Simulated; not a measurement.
# AlBH6OSi: Born-Oppenheimer dynamics

Aim: follow AlBH6OSi for 50 steps with a Nosé-Hoover thermostat (700 K) and see how far bonds stretch and how energy moves between motion and potential.

Computed with an electronic-structure code, Gaussian basis. Level: PBE/6-31G* with D3(BJ) dispersion.

## Step 1: Structure used throughout

The structure was relaxed beforehand with PBE0-D4 in a triple-zeta def2 set.

10 atoms, charge 0, spin multiplicity 1.

Atoms are counted from 1 here; the program's logs count them from 0.

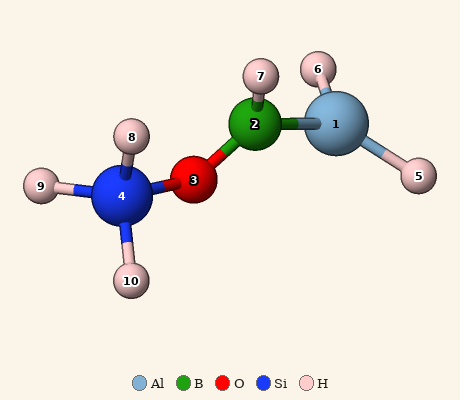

The geometry (aluminium light blue, boron green, oxygen red, silicon blue, hydrogen pink); atoms are numbered from 1 in the order of the file.

## Step 2: The run

in.yaml reads:

```yaml
crystal:
  periodic: [false, false, false]
  atoms:
    - {symbol: Al, position_ang: [-0.304012, 2.588649, 0.108141]}
    - {symbol: B, position_ang: [0.073360, 0.515798, 0.541614]}
    - {symbol: O, position_ang: [-0.045916, -0.413792, -0.440246]}
    - {symbol: Si, position_ang: [0.170876, -2.060484, -0.431344]}
    - {symbol: H, position_ang: [0.859314, 3.568200, -0.374761]}
    - {symbol: H, position_ang: [-1.754189, 3.230085, 0.285985]}
    - {symbol: H, position_ang: [0.395861, 0.110216, 1.640827]}
    - {symbol: H, position_ang: [0.567728, -2.511251, 0.926876]}
    - {symbol: H, position_ang: [-1.107648, -2.691522, -0.836326]}
    - {symbol: H, position_ang: [1.227825, -2.386999, -1.417765]}
basis:
  gaussian: {orbitals: "6-31G*"}
hamiltonian: {xc: {name: PBE}, dispersion: d3bj}
md: {timestep: 0.5 fs, n_steps: 50, ensemble: nvt_nose_hoover, temperature: 700, initial_velocities: maxwell_boltzmann, seed: 559}
```

Started as:

```bash
$ dft run in.yaml --threads 2 --pin off --events-out ev --progress --plain --max-ram 4352MiB
```

Log, shortened:

```text
Functional definition: PBE
  name "PBE"
  cite "Perdew, Burke & Ernzerhof, Phys. Rev. Lett. 77, 3865 (1996) doi:10.1103/PhysRevLett.77.3865"
  parent pbe
[...]
958 factors; their error is unknown
[...]
mean field -17283.46956958 eV, -635.1557915258 hartree, gradient 6.3e-5 eV, S^2 0.000000; 0 other end points of the search recorded, 0 dependent functions left out
[...]
reference -17283.46962374 eV, -635.1557935159 hartree; 23, 23 occupied and 57, 57 virtual orbitals, 958 factors
md step     0: t =     0.00 fs  T =   700.0 K  F+E_penalty+E_count = -17283.64172295 eV  E_kin = 0.723856 eV  conserved = -17282.91786696 eV  (25 SCF iters)
[...]
md step    12: t =     6.00 fs  T =   319.5 K  F+E_penalty+E_count = -17283.24686533 eV  E_kin = 0.330348 eV  conserved = -17282.91679558 eV  (28 SCF iters, 3 dispersion substeps)
[...]
md step    24: t =    12.00 fs  T =   281.5 K  F+E_penalty+E_count = -17283.20616882 eV  E_kin = 0.291087 eV  conserved = -17282.91657227 eV  (28 SCF iters, 3 dispersion substeps)
[...]
md step    36: t =    18.00 fs  T =   563.0 K  F+E_penalty+E_count = -17283.49428094 eV  E_kin = 0.582166 eV  conserved = -17282.91736236 eV  (28 SCF iters, 3 dispersion substeps)
[...]
md step    48: t =    24.00 fs  T =   364.5 K  F+E_penalty+E_count = -17283.28328211 eV  E_kin = 0.376886 eV  conserved = -17282.91667044 eV  (27 SCF iters, 3 dispersion substeps)
[...]
md step    49: t =    24.50 fs  T =   361.4 K  F+E_penalty+E_count = -17283.27986258 eV  E_kin = 0.373763 eV  conserved = -17282.91675066 eV  (28 SCF iters, 3 dispersion substeps)
[...]
md step    50: t =    25.00 fs  T =   360.4 K  F+E_penalty+E_count = -17283.27843619 eV  E_kin = 0.372651 eV  conserved = -17282.91681994 eV  (27 SCF iters, 3 dispersion substeps)
Total energy: -17283.27849023 eV, -635.1487694891 hartree
Atom 0 at    -0.292954     2.540216     0.100933 Å, force     1.428496     0.033711    -0.314205 eV/Å
Atom 1 at    -0.011875     0.479342     0.644433 Å, force    -0.440038    -0.221621    -1.178509 eV/Å
Atom 2 at    -0.083217    -0.281190    -0.520399 Å, force     0.543233    -1.540808     0.675247 eV/Å
Atom 3 at     0.206283    -2.067947    -0.411581 Å, force    -0.792170     1.760091    -0.254140 eV/Å
Atom 4 at     0.950874     3.243505    -0.848010 Å, force    -0.807396    -0.325815     0.476757 eV/Å
Atom 5 at    -1.480003     3.434860     0.593530 Å, force    -0.515386     0.391063     0.042817 eV/Å
Atom 6 at     0.109325    -0.138666     1.665292 Å, force     0.199103     0.056161     0.524949 eV/Å
Atom 7 at     0.799589    -2.297445     0.984653 Å, force    -0.477879    -0.211657    -0.560642 eV/Å
Atom 8 at    -1.124932    -2.689045    -0.873553 Å, force     0.535182     0.067483     0.651057 eV/Å
Atom 9 at     1.157649    -2.443804    -1.485227 Å, force     0.326855    -0.008607    -0.063331 eV/Å
Dipole moment:     0.002080    -0.549607     0.072526 e Å
```

It took 35 s on 2 threads of Intel Xeon 6975P-C, shared host.

## Step 3: The trajectory

Every 4 steps, with energies from the start:

```
time (fs)  T (K)  potential (meV)  conserved (meV)  Al1–H6 (Å)
      0.0    700              0.0             0.00       1.596
      2.0    563            142.1             0.84       1.531
      4.0    390            322.1             1.50       1.517
      6.0    319            394.9             1.07       1.561
      8.0    282            433.4             0.99       1.637
     10.0    253            464.8             1.26       1.708
     12.0    281            435.6             1.30       1.747
     14.0    377            337.0             1.07       1.741
     16.0    491            220.2             0.84       1.692
     18.0    563            147.4             0.50       1.614
     20.0    527            187.0             0.62       1.538
     22.0    419            300.8             1.27       1.503
     24.0    364            358.4             1.20       1.532
```

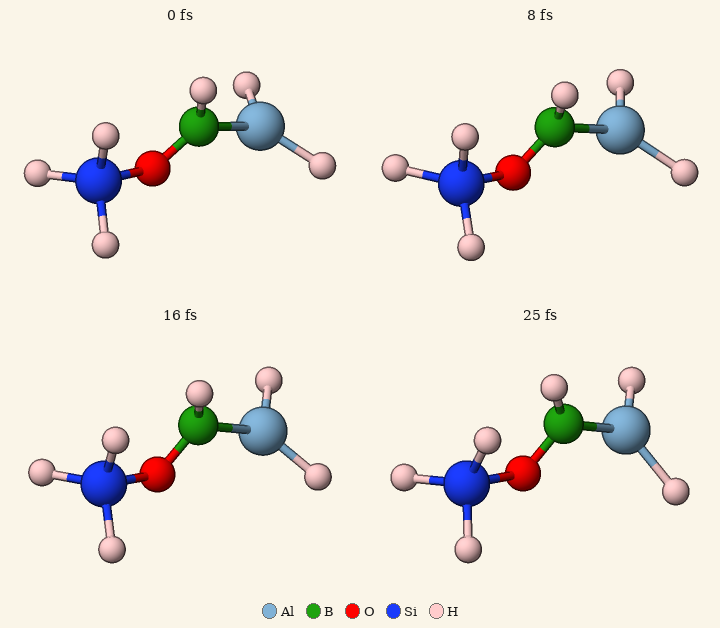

Four frames; sticks are those of the first frame.

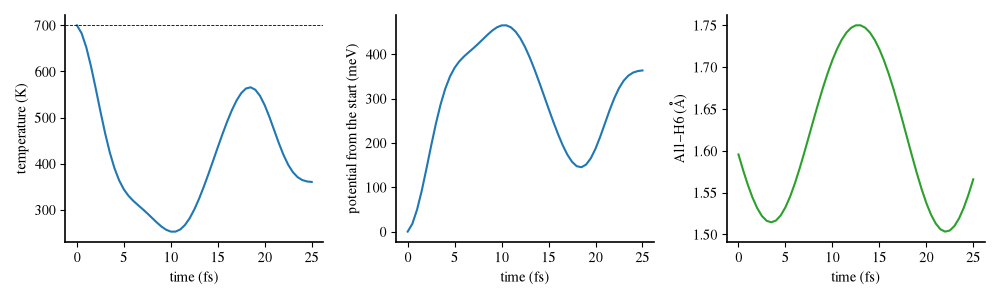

Temperature (the set value dashed), potential energy and the bond that swings most.

Positions (Å) and forces (eV/Å) at 25.0 fs:

```xyz
10

Al   -0.293    2.540    0.101    1.428    0.034   -0.314
B    -0.012    0.479    0.644   -0.440   -0.222   -1.179
O    -0.083   -0.281   -0.520    0.543   -1.541    0.675
Si    0.206   -2.068   -0.412   -0.792    1.760   -0.254
H     0.951    3.244   -0.848   -0.807   -0.326    0.477
H    -1.480    3.435    0.594   -0.515    0.391    0.043
H     0.109   -0.139    1.665    0.199    0.056    0.525
H     0.800   -2.297    0.985   -0.478   -0.212   -0.561
H    -1.125   -2.689   -0.874    0.535    0.067    0.651
H     1.158   -2.444   -1.485    0.327   -0.009   -0.063
```

## Step 4: Summary of results

| quantity | value |
| --- | --- |
| length | 50 steps of 0.5 fs |
| temperature, first and last frame | 700, 360 K |
| temperature, second half | mean 446 K, from 301 to 566 K |
| swing of the potential | 465 meV |
| largest change of the conserved energy | 1.50 meV |
| range of Al1–H6 | 1.503 to 1.750 Å |

The temperature starts at 700 K and ranges from 253 to 700 K; in so small a system it swings widely. The conserved energy moves by 1.50 meV, 0.3 % of the potential's swing, so the step is short enough for this stretch. Al1–H6 swings most, by 0.25 Å; no bond breaks. A run of 25 fs gives no averages.
